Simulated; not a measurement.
# AlGeH₂ (quartet): PBE, BLYP, r2SCAN, B97M-V, PBE0, B3LYP over vertical spin and charge gaps and displaced geometries, cc-pVDZ, part 2 of 3

Gaussian basis; cc-pVDZ, all electrons in the functionals. Earlier steps stand in the parts before.

**18. r2SCAN, displaced geometry v2**

in.yaml

```yaml
crystal:
  periodic: [false, false, false]
  atoms:
    - {symbol: Ge, position_ang: [0.044695, -0.030625, 0.725313]}
    - {symbol: Al, position_ang: [-0.120179, 0.095582, -1.851482]}
    - {symbol: H, position_ang: [-0.043559, 1.200616, -0.440291]}
    - {symbol: H, position_ang: [0.039550, -1.552165, -2.269106]}
basis:
  gaussian: {orbitals: cc-pVDZ}
magnetization: {spin_polarized: true, initial_magnetization: 3}
hamiltonian: {xc: {name: r2SCAN}}
output: {forces: true}
```

On the command line:

```
dft run in.yaml --threads 1 --pin off --events-out ev --progress --plain --max-ram 2393MiB
```

Output:

```text
Functional definition: r2SCAN
  name "r2SCAN"
  cite "Furness, Kaplan, Ning, Perdew & Sun, J. Phys. Chem. Lett. 11, 8208 (2020) doi:10.1021/acs.jpclett.0c02405"
  cite "Furness, Kaplan, Ning, Perdew & Sun, J. Phys. Chem. Lett. 11, 9248 (2020) doi:10.1021/acs.jpclett.0c03077"
  parent r2scan
  parameter k0 = 0.174
  parameter k1 = 0.065
  parameter a1 = 4.9479
  exchange = r2scan_x(k0 = k0, k1 = k1, a1 = a1)
  correlation = r2scan_c
596 factors; integrals over basis functions are off by at most 1.3e-3 eV
mean field evaluation 1: about -63141.9979 eV, gradient 8.0e0 eV
mean field evaluation 2: about -63142.3755 eV, gradient 5.2e0 eV
mean field evaluation 4: about -63142.6773 eV, gradient 4.7e-1 eV
mean field evaluation 8: about -63142.6805 eV, gradient 2.1e-2 eV
mean field evaluation 16: about -63142.6805 eV, gradient 3.4e-5 eV
mean field -63142.68051598 eV, -2320.4507093161 hartree, gradient 7.9e-6 eV, S^2 3.760203; 0 other end points of the search recorded, 0 dependent functions left out
the calculation of the forces begins
reference -63142.68052921 eV, -2320.4507098024 hartree; 25, 22 occupied and 30, 33 virtual orbitals, 596 factors
Total energy: -63142.68052921 eV, -2320.4507098024 hartree
Atom 0 at     0.044695    -0.030625     0.725313 Å, force     0.010328    -0.083103     0.181526 eV/Å
Atom 1 at    -0.120179     0.095582    -1.851482 Å, force     0.058203    -0.814265    -0.365064 eV/Å
Atom 2 at    -0.043559     1.200616    -0.440291 Å, force    -0.000585     0.236133     0.061129 eV/Å
Atom 3 at     0.039550    -1.552165    -2.269106 Å, force    -0.067947     0.661235     0.122409 eV/Å
Dipole moment:    -0.017771     0.146459    -0.079969 e Å
```

Wall time 5.5 s (1 thread of Arm Neoverse V1, shared host).

From the report: ⟨S²⟩ of the determinant 3.760 (pure quartet: 3.75).

From charge 0, quartet: +0.8 kcal/mol.

**19. B97M-V, charge 0, quartet**

in.yaml

```yaml
crystal:
  periodic: [false, false, false]
  atoms:
    - {symbol: Ge, position_ang: [0.000000, -0.029427, 0.728639]}
    - {symbol: Al, position_ang: [0.000000, 0.088406, -1.859750]}
    - {symbol: H, position_ang: [0.000000, 1.225864, -0.440379]}
    - {symbol: H, position_ang: [0.000000, -1.471647, -2.287408]}
basis:
  gaussian: {orbitals: cc-pVDZ}
magnetization: {spin_polarized: true, initial_magnetization: 3}
hamiltonian: {xc: {name: B97M-V}}
```

Same command.

Output, shortened:

```text
Functional definition: B97M-V
  name "B97M-V"
  cite "Mardirossian & Head-Gordon, J. Chem. Phys. 142, 074111 (2015) doi:10.1063/1.4907719"
  cite "Becke, J. Chem. Phys. 107, 8554 (1997) doi:10.1063/1.475007"
  cite "Vydrov & Van Voorhis, J. Chem. Phys. 133, 244103 (2010) doi:10.1063/1.3521275"
  # Of w^i u^j: cxij and so on, Table III.
[...]
  gx(w, u) = cx00 + cx01*u + cx02*u^2 + (cx10 + cx11*u)*w
[...]
      + integral(e_c_pw_mod_opposite_spin*gos(b97_w_opposite, b97_u_opposite)) + vv10(b, c)
596 factors; integrals over basis functions are off by at most 1.1e-3 eV
[...]
mean field -63131.36241320 eV, -2320.0347767106 hartree, gradient 3.7e-5 eV, S^2 3.754244; 0 other end points of the search recorded, 0 dependent functions left out
reference -63131.36246480 eV, -2320.0347786068 hartree; 25, 22 occupied and 30, 33 virtual orbitals, 596 factors
Total energy: -63131.36246480 eV, -2320.0347786068 hartree
```

It took 8.5 s on 1 thread of Arm Neoverse V1, shared host.

From the report: ⟨S²⟩ of the determinant 3.754 (pure quartet: 3.75).

**20. B97M-V, charge 0, sextet**

Edit in.yaml of step 19 so:

```diff
@@ -9,3 +9,3 @@
   gaussian: {orbitals: cc-pVDZ}
-magnetization: {spin_polarized: true, initial_magnetization: 3}
+magnetization: {spin_polarized: true, initial_magnetization: 5}
 hamiltonian: {xc: {name: B97M-V}}
```

Launched as before.

Output, shortened:

```text
Functional definition: B97M-V
  name "B97M-V"
  cite "Mardirossian & Head-Gordon, J. Chem. Phys. 142, 074111 (2015) doi:10.1063/1.4907719"
  cite "Becke, J. Chem. Phys. 107, 8554 (1997) doi:10.1063/1.475007"
  cite "Vydrov & Van Voorhis, J. Chem. Phys. 133, 244103 (2010) doi:10.1063/1.3521275"
  # Of w^i u^j: cxij and so on, Table III.
[...]
  gx(w, u) = cx00 + cx01*u + cx02*u^2 + (cx10 + cx11*u)*w
[...]
      + integral(e_c_pw_mod_opposite_spin*gos(b97_w_opposite, b97_u_opposite)) + vv10(b, c)
596 factors; integrals over basis functions are off by at most 1.1e-3 eV
[...]
mean field -63126.20045011 eV, -2319.8450780660 hartree, gradient 3.2e-5 eV, S^2 8.752936; 8 other end points of the search recorded, 0 dependent functions left out
reference -63126.20050340 eV, -2319.8450800244 hartree; 26, 21 occupied and 29, 34 virtual orbitals, 596 factors
Total energy: -63126.20050340 eV, -2319.8450800244 hartree
```

Wall time 25 s (1 thread of Arm Neoverse V1, shared host).

From the report: ⟨S²⟩ of the determinant 8.753 (pure sextet: 8.75).

From charge 0, quartet: +119.0 kcal/mol.

**21. PBE0, charge 0, quartet**

Edit in.yaml of step 20 so:

```diff
@@ -9,3 +9,4 @@
   gaussian: {orbitals: cc-pVDZ}
-magnetization: {spin_polarized: true, initial_magnetization: 5}
-hamiltonian: {xc: {name: B97M-V}}
+magnetization: {spin_polarized: true, initial_magnetization: 3}
+hamiltonian: {xc: {name: PBE0}}
+output: {orbitals: {seedname: orbitals}}
```

Same command.

Output, shortened:

```text
Functional definition: PBE0
  name "PBE0"
  cite "Adamo & Barone, J. Chem. Phys. 110, 6158 (1999) doi:10.1063/1.478522"
  cite "Perdew, Burke & Ernzerhof, Phys. Rev. Lett. 77, 3865 (1996) doi:10.1103/PhysRevLett.77.3865"
  parent pbe
[...]
596 factors; integrals over basis functions are off by at most 1.1e-3 eV
[...]
mean field -63133.47510937 eV, -2320.1124168629 hartree, gradient 6.3e-5 eV, S^2 3.756502; 0 other end points of the search recorded, 0 dependent functions left out
reference -63133.47513627 eV, -2320.1124178515 hartree; 25, 22 occupied and 30, 33 virtual orbitals, 596 factors
Total energy: -63133.47513627 eV, -2320.1124178515 hartree
```

It took 2.6 s on 1 thread of Arm Neoverse V1, shared host.

From the report: ⟨S²⟩ of the determinant 3.757 (pure quartet: 3.75).

**22. PBE0, charge 0, doublet**

Edit in.yaml of step 21 so:

```diff
@@ -9,3 +9,3 @@
   gaussian: {orbitals: cc-pVDZ}
-magnetization: {spin_polarized: true, initial_magnetization: 3}
+magnetization: {spin_polarized: true, initial_magnetization: 1}
 hamiltonian: {xc: {name: PBE0}}
```

Same command.

Output, shortened:

```text
Functional definition: PBE0
  name "PBE0"
  cite "Adamo & Barone, J. Chem. Phys. 110, 6158 (1999) doi:10.1063/1.478522"
  cite "Perdew, Burke & Ernzerhof, Phys. Rev. Lett. 77, 3865 (1996) doi:10.1103/PhysRevLett.77.3865"
  parent pbe
[...]
596 factors; integrals over basis functions are off by at most 1.1e-3 eV
[...]
mean field -63133.27922824 eV, -2320.1052183642 hartree, gradient 4.6e-5 eV, S^2 1.759359; 6 other end points of the search recorded, 0 dependent functions left out
reference -63133.27925385 eV, -2320.1052193053 hartree; 24, 23 occupied and 31, 32 virtual orbitals, 596 factors
Total energy: -63133.27925385 eV, -2320.1052193053 hartree
```

Wall time 8.5 s (1 thread of Arm Neoverse V1, shared host).

From the report: ⟨S²⟩ of the determinant 1.759 (pure doublet: 0.75). The determinant is far from a pure spin state, so its energy mixes those of several spin states (harmless only where they are near-degenerate, as at dissociation).

From charge 0, quartet: +4.5 kcal/mol.

Orbitals, density, ELF and potential are computed afterwards from the orbital file.

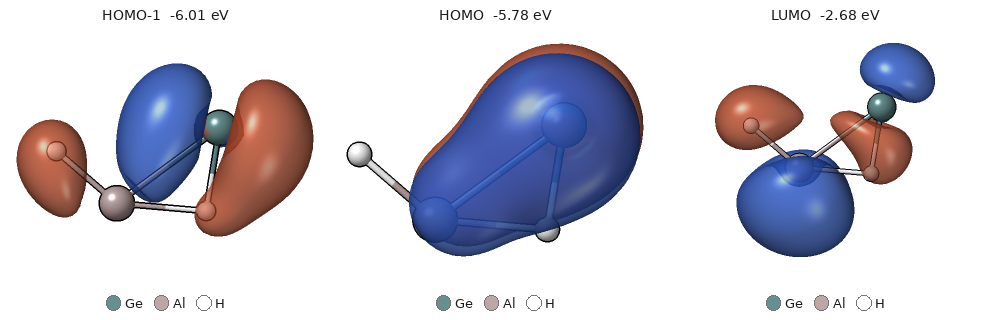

PBE0/cc-pVDZ orbitals (alpha spin) near the gap, drawn at the value that encloses 70 % of each; the two colours are the two signs.

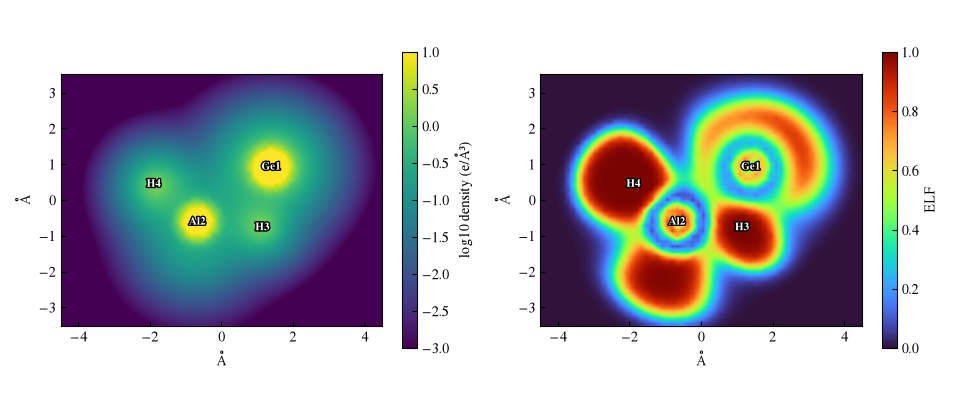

Density (left) and ELF (right) in a plane through or near 4 of the atoms.

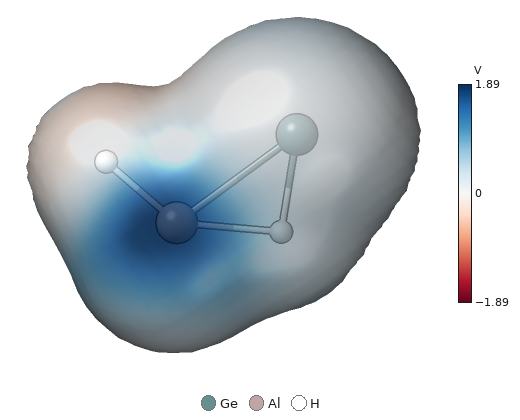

The potential that a unit positive charge feels on the 0.002 e/bohr³ surface, from -0.29 to 1.89 V.

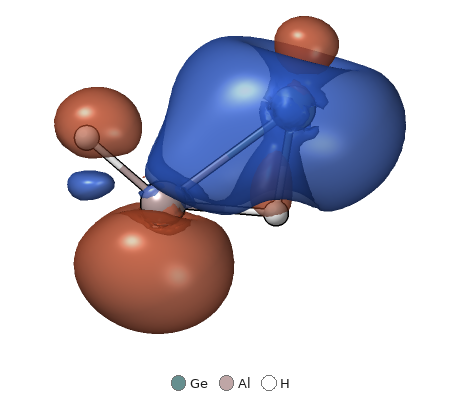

Spin density at ±0.02 e/Å³ (alpha excess blue, beta excess red).

**23. PBE0, charge 0, sextet**

Edit in.yaml of step 22 so:

```diff
@@ -9,3 +9,3 @@
   gaussian: {orbitals: cc-pVDZ}
-magnetization: {spin_polarized: true, initial_magnetization: 1}
+magnetization: {spin_polarized: true, initial_magnetization: 5}
 hamiltonian: {xc: {name: PBE0}}
```

The command is unchanged.

Output, shortened:

```text
Functional definition: PBE0
  name "PBE0"
  cite "Adamo & Barone, J. Chem. Phys. 110, 6158 (1999) doi:10.1063/1.478522"
  cite "Perdew, Burke & Ernzerhof, Phys. Rev. Lett. 77, 3865 (1996) doi:10.1103/PhysRevLett.77.3865"
  parent pbe
[...]
596 factors; integrals over basis functions are off by at most 1.1e-3 eV
[...]
mean field -63128.51503150 eV, -2319.9301373632 hartree, gradient 1.9e-5 eV, S^2 8.753948; 3 other end points of the search recorded, 0 dependent functions left out
reference -63128.51505978 eV, -2319.9301384024 hartree; 26, 21 occupied and 29, 34 virtual orbitals, 596 factors
Total energy: -63128.51505978 eV, -2319.9301384024 hartree
```

Run time: 3.9 s. Hardware: 1 thread of Arm Neoverse V1, shared host.

From the report: ⟨S²⟩ of the determinant 8.754 (pure sextet: 8.75).

From charge 0, quartet: +114.4 kcal/mol.

**24. PBE0, charge 1, triplet**

Edit in.yaml of step 23 so:

```diff
@@ -9,3 +9,4 @@
   gaussian: {orbitals: cc-pVDZ}
-magnetization: {spin_polarized: true, initial_magnetization: 5}
+total_charge: 1
+magnetization: {spin_polarized: true, initial_magnetization: 2}
 hamiltonian: {xc: {name: PBE0}}
```

Launched as before.

Output, shortened:

```text
Functional definition: PBE0
  name "PBE0"
  cite "Adamo & Barone, J. Chem. Phys. 110, 6158 (1999) doi:10.1063/1.478522"
  cite "Perdew, Burke & Ernzerhof, Phys. Rev. Lett. 77, 3865 (1996) doi:10.1103/PhysRevLett.77.3865"
  parent pbe
[...]
596 factors; integrals over basis functions are off by at most 1.1e-3 eV
[...]
mean field -63125.78101886 eV, -2319.8296642520 hartree, gradient 4.4e-6 eV, S^2 2.005186; 9 other end points of the search recorded, 0 dependent functions left out
reference -63125.78104688 eV, -2319.8296652815 hartree; 24, 22 occupied and 31, 33 virtual orbitals, 596 factors
Total energy: -63125.78104688 eV, -2319.8296652815 hartree
```

It took 17 s on 1 thread of Arm Neoverse V1, shared host.

From the report: ⟨S²⟩ of the determinant 2.005 (pure triplet: 2.00).

From charge 0, quartet: +177.4 kcal/mol.

**25. PBE0, charge 1, quintet**

Edit in.yaml of step 24 so:

```diff
@@ -10,3 +10,3 @@
 total_charge: 1
-magnetization: {spin_polarized: true, initial_magnetization: 2}
+magnetization: {spin_polarized: true, initial_magnetization: 4}
 hamiltonian: {xc: {name: PBE0}}
```

The command is unchanged.

Output, shortened:

```text
Functional definition: PBE0
  name "PBE0"
  cite "Adamo & Barone, J. Chem. Phys. 110, 6158 (1999) doi:10.1063/1.478522"
  cite "Perdew, Burke & Ernzerhof, Phys. Rev. Lett. 77, 3865 (1996) doi:10.1103/PhysRevLett.77.3865"
  parent pbe
[...]
596 factors; integrals over basis functions are off by at most 1.1e-3 eV
[...]
mean field -63122.98708004 eV, -2319.7269888939 hartree, gradient 2.6e-5 eV, S^2 6.006750; 2 other end points of the search recorded, 0 dependent functions left out
reference -63122.98710889 eV, -2319.7269899543 hartree; 25, 21 occupied and 30, 34 virtual orbitals, 596 factors
Total energy: -63122.98710889 eV, -2319.7269899543 hartree
```

Wall time 3.3 s (1 thread of Arm Neoverse V1, shared host).

From the report: ⟨S²⟩ of the determinant 6.007 (pure quintet: 6.00).

From charge 0, quartet: +241.9 kcal/mol.

**26. PBE0, displaced geometry v1**

in.yaml

```yaml
crystal:
  periodic: [false, false, false]
  atoms:
    - {symbol: Ge, position_ang: [0.000306, -0.025375, 0.732371]}
    - {symbol: Al, position_ang: [-0.000528, 0.076315, -1.867171]}
    - {symbol: H, position_ang: [0.047436, 1.273083, -0.490413]}
    - {symbol: H, position_ang: [-0.055340, -1.487242, -2.307640]}
basis:
  gaussian: {orbitals: cc-pVDZ}
magnetization: {spin_polarized: true, initial_magnetization: 3}
hamiltonian: {xc: {name: PBE0}}
output: {forces: true, orbitals: {seedname: orbitals}}
```

Same command.

Output:

```text
Functional definition: PBE0
  name "PBE0"
  cite "Adamo & Barone, J. Chem. Phys. 110, 6158 (1999) doi:10.1063/1.478522"
  cite "Perdew, Burke & Ernzerhof, Phys. Rev. Lett. 77, 3865 (1996) doi:10.1103/PhysRevLett.77.3865"
  parent pbe
  parameter a = 0.25
  parameter kappa = 0.804
  parameter beta = 0.06672455060314922
  exchange = (1 - a)*pbe_x(kappa = kappa, mu = beta*pi^2/3) + a*exact_x
  correlation = pbe_c(beta = beta)
597 factors; integrals over basis functions are off by at most 9.6e-4 eV
mean field evaluation 1: about -63132.9883 eV, gradient 6.3e0 eV
mean field evaluation 2: about -63133.3278 eV, gradient 3.2e0 eV
mean field evaluation 4: about -63133.4345 eV, gradient 5.3e-1 eV
mean field evaluation 8: about -63133.4638 eV, gradient 2.8e-2 eV
mean field evaluation 16: about -63133.4638 eV, gradient 7.7e-5 eV
mean field -63133.46377325 eV, -2320.1120002682 hartree, gradient 7.7e-5 eV, S^2 3.756913; 0 other end points of the search recorded, 0 dependent functions left out
the calculation of the forces begins
reference -63133.46380027 eV, -2320.1120012613 hartree; 25, 22 occupied and 30, 33 virtual orbitals, 597 factors
Total energy: -63133.46380027 eV, -2320.1120012613 hartree
Atom 0 at     0.000306    -0.025375     0.732371 Å, force     0.009780     0.268390    -0.181427 eV/Å
Atom 1 at    -0.000528     0.076315    -1.867171 Å, force     0.002359     0.087904    -0.098103 eV/Å
Atom 2 at     0.047436     1.273083    -0.490413 Å, force    -0.010585    -0.301502     0.262771 eV/Å
Atom 3 at    -0.055340    -1.487242    -2.307640 Å, force    -0.001553    -0.054792     0.016760 eV/Å
Dipole moment:     0.002740     0.079134    -0.059443 e Å
```

Run time: 3.1 s. Hardware: 1 thread of Arm Neoverse V1, shared host.

From the report: ⟨S²⟩ of the determinant 3.757 (pure quartet: 3.75).

From charge 0, quartet: +0.3 kcal/mol.

**27. PBE0, displaced geometry v2**

in.yaml

```yaml
crystal:
  periodic: [false, false, false]
  atoms:
    - {symbol: Ge, position_ang: [0.044695, -0.030625, 0.725313]}
    - {symbol: Al, position_ang: [-0.120179, 0.095582, -1.851482]}
    - {symbol: H, position_ang: [-0.043559, 1.200616, -0.440291]}
    - {symbol: H, position_ang: [0.039550, -1.552165, -2.269106]}
basis:
  gaussian: {orbitals: cc-pVDZ}
magnetization: {spin_polarized: true, initial_magnetization: 3}
hamiltonian: {xc: {name: PBE0}}
output: {forces: true, orbitals: {seedname: orbitals}}
```

Same command.

Output:

```text
Functional definition: PBE0
  name "PBE0"
  cite "Adamo & Barone, J. Chem. Phys. 110, 6158 (1999) doi:10.1063/1.478522"
  cite "Perdew, Burke & Ernzerhof, Phys. Rev. Lett. 77, 3865 (1996) doi:10.1103/PhysRevLett.77.3865"
  parent pbe
  parameter a = 0.25
  parameter kappa = 0.804
  parameter beta = 0.06672455060314922
  exchange = (1 - a)*pbe_x(kappa = kappa, mu = beta*pi^2/3) + a*exact_x
  correlation = pbe_c(beta = beta)
596 factors; integrals over basis functions are off by at most 1.3e-3 eV
mean field evaluation 1: about -63132.9543 eV, gradient 6.4e0 eV
mean field evaluation 2: about -63133.3159 eV, gradient 3.0e0 eV
mean field evaluation 4: about -63133.4097 eV, gradient 6.1e-1 eV
mean field evaluation 8: about -63133.4410 eV, gradient 2.7e-2 eV
mean field evaluation 16: about -63133.4411 eV, gradient 6.3e-5 eV
mean field -63133.44106173 eV, -2320.1111656354 hartree, gradient 6.3e-5 eV, S^2 3.757633; 0 other end points of the search recorded, 0 dependent functions left out
the calculation of the forces begins
reference -63133.44108838 eV, -2320.1111666145 hartree; 25, 22 occupied and 30, 33 virtual orbitals, 596 factors
Total energy: -63133.44108838 eV, -2320.1111666145 hartree
Atom 0 at     0.044695    -0.030625     0.725313 Å, force     0.013754    -0.147154     0.241876 eV/Å
Atom 1 at    -0.120179     0.095582    -1.851482 Å, force     0.051586    -0.811427    -0.382494 eV/Å
Atom 2 at    -0.043559     1.200616    -0.440291 Å, force    -0.000693     0.298768     0.010572 eV/Å
Atom 3 at     0.039550    -1.552165    -2.269106 Å, force    -0.064647     0.659813     0.130047 eV/Å
Dipole moment:    -0.016342     0.132951    -0.079685 e Å
```

Run time: 3.1 s. Hardware: 1 thread of Arm Neoverse V1, shared host.

From the report: ⟨S²⟩ of the determinant 3.758 (pure quartet: 3.75).

From charge 0, quartet: +0.8 kcal/mol.

**28. B3LYP, charge 0, quartet**

in.yaml

```yaml
crystal:
  periodic: [false, false, false]
  atoms:
    - {symbol: Ge, position_ang: [0.000000, -0.029427, 0.728639]}
    - {symbol: Al, position_ang: [0.000000, 0.088406, -1.859750]}
    - {symbol: H, position_ang: [0.000000, 1.225864, -0.440379]}
    - {symbol: H, position_ang: [0.000000, -1.471647, -2.287408]}
basis:
  gaussian: {orbitals: cc-pVDZ}
magnetization: {spin_polarized: true, initial_magnetization: 3}
hamiltonian: {xc: {name: B3LYP}}
```

The command is unchanged.

Output, shortened:

```text
Functional definition: B3LYP
  name "B3LYP"
  cite "Stephens, Devlin, Chabalowski & Frisch, J. Phys. Chem. 98, 11623 (1994) doi:10.1021/j100096a001"
  cite "Becke, Phys. Rev. A 38, 3098 (1988) doi:10.1103/PhysRevA.38.3098"
  cite "Lee, Yang & Parr, Phys. Rev. B 37, 785 (1988) doi:10.1103/PhysRevB.37.785"
  cite "Vosko, Wilk & Nusair, Can. J. Phys. 58, 1200 (1980) doi:10.1139/p80-159"
[...]
596 factors; integrals over basis functions are off by at most 1.1e-3 eV
[...]
mean field -63145.54749434 eV, -2320.5560688275 hartree, gradient 6.6e-5 eV, S^2 3.755138; 0 other end points of the search recorded, 0 dependent functions left out
reference -63145.54770339 eV, -2320.5560765101 hartree; 25, 22 occupied and 30, 33 virtual orbitals, 596 factors
Total energy: -63145.54770339 eV, -2320.5560765101 hartree
```

Wall time 2.6 s (1 thread of Arm Neoverse V1, shared host).

From the report: ⟨S²⟩ of the determinant 3.755 (pure quartet: 3.75).

**29. B3LYP, charge 0, doublet**

Edit in.yaml of step 28 so:

```diff
@@ -9,3 +9,3 @@
   gaussian: {orbitals: cc-pVDZ}
-magnetization: {spin_polarized: true, initial_magnetization: 3}
+magnetization: {spin_polarized: true, initial_magnetization: 1}
 hamiltonian: {xc: {name: B3LYP}}
```

The command is unchanged.

Output, shortened:

```text
Functional definition: B3LYP
  name "B3LYP"
  cite "Stephens, Devlin, Chabalowski & Frisch, J. Phys. Chem. 98, 11623 (1994) doi:10.1021/j100096a001"
  cite "Becke, Phys. Rev. A 38, 3098 (1988) doi:10.1103/PhysRevA.38.3098"
  cite "Lee, Yang & Parr, Phys. Rev. B 37, 785 (1988) doi:10.1103/PhysRevB.37.785"
  cite "Vosko, Wilk & Nusair, Can. J. Phys. 58, 1200 (1980) doi:10.1139/p80-159"
[...]
596 factors; integrals over basis functions are off by at most 1.1e-3 eV
[...]
mean field -63145.38278042 eV, -2320.5500157027 hartree, gradient 2.4e-5 eV, S^2 1.754222; 6 other end points of the search recorded, 0 dependent functions left out
reference -63145.38298832 eV, -2320.5500233430 hartree; 24, 23 occupied and 31, 32 virtual orbitals, 596 factors
Total energy: -63145.38298832 eV, -2320.5500233430 hartree
```

It took 9 s on 1 thread of Arm Neoverse V1, shared host.

From the report: ⟨S²⟩ of the determinant 1.754 (pure doublet: 0.75). The determinant is far from a pure spin state, so its energy mixes those of several spin states (harmless only where they are near-degenerate, as at dissociation).

From charge 0, quartet: +3.8 kcal/mol.

**30. B3LYP, charge 0, sextet**

Edit in.yaml of step 29 so:

```diff
@@ -9,3 +9,3 @@
   gaussian: {orbitals: cc-pVDZ}
-magnetization: {spin_polarized: true, initial_magnetization: 1}
+magnetization: {spin_polarized: true, initial_magnetization: 5}
 hamiltonian: {xc: {name: B3LYP}}
```

Launched as before.

Output, shortened:

```text
Functional definition: B3LYP
  name "B3LYP"
  cite "Stephens, Devlin, Chabalowski & Frisch, J. Phys. Chem. 98, 11623 (1994) doi:10.1021/j100096a001"
  cite "Becke, Phys. Rev. A 38, 3098 (1988) doi:10.1103/PhysRevA.38.3098"
  cite "Lee, Yang & Parr, Phys. Rev. B 37, 785 (1988) doi:10.1103/PhysRevB.37.785"
  cite "Vosko, Wilk & Nusair, Can. J. Phys. 58, 1200 (1980) doi:10.1139/p80-159"
[...]
596 factors; integrals over basis functions are off by at most 1.1e-3 eV
[...]
mean field -63140.26784674 eV, -2320.3620453569 hartree, gradient 2.8e-5 eV, S^2 8.754261; 6 other end points of the search recorded, 0 dependent functions left out
reference -63140.26805709 eV, -2320.3620530871 hartree; 26, 21 occupied and 29, 34 virtual orbitals, 596 factors
Total energy: -63140.26805709 eV, -2320.3620530871 hartree
```

Run time: 6 s. Hardware: 1 thread of Arm Neoverse V1, shared host.

From the report: ⟨S²⟩ of the determinant 8.754 (pure sextet: 8.75).

From charge 0, quartet: +121.8 kcal/mol.

**31. B3LYP, charge 1, triplet**

Edit in.yaml of step 30 so:

```diff
@@ -9,3 +9,4 @@
   gaussian: {orbitals: cc-pVDZ}
-magnetization: {spin_polarized: true, initial_magnetization: 5}
+total_charge: 1
+magnetization: {spin_polarized: true, initial_magnetization: 2}
 hamiltonian: {xc: {name: B3LYP}}
```

Same command.

Output, shortened:

```text
Functional definition: B3LYP
  name "B3LYP"
  cite "Stephens, Devlin, Chabalowski & Frisch, J. Phys. Chem. 98, 11623 (1994) doi:10.1021/j100096a001"
  cite "Becke, Phys. Rev. A 38, 3098 (1988) doi:10.1103/PhysRevA.38.3098"
  cite "Lee, Yang & Parr, Phys. Rev. B 37, 785 (1988) doi:10.1103/PhysRevB.37.785"
  cite "Vosko, Wilk & Nusair, Can. J. Phys. 58, 1200 (1980) doi:10.1139/p80-159"
[...]
596 factors; integrals over basis functions are off by at most 1.1e-3 eV
[...]
mean field -63137.95131076 eV, -2320.2769142301 hartree, gradient 7.1e-6 eV, S^2 2.008215; 10 other end points of the search recorded, 0 dependent functions left out
reference -63137.95152186 eV, -2320.2769219877 hartree; 24, 22 occupied and 31, 33 virtual orbitals, 596 factors
Total energy: -63137.95152186 eV, -2320.2769219877 hartree
```

It took 14 s on 1 thread of Arm Neoverse V1, shared host.

From the report: ⟨S²⟩ of the determinant 2.008 (pure triplet: 2.00).

From charge 0, quartet: +175.2 kcal/mol.

(Continued in part 3 of 3.)
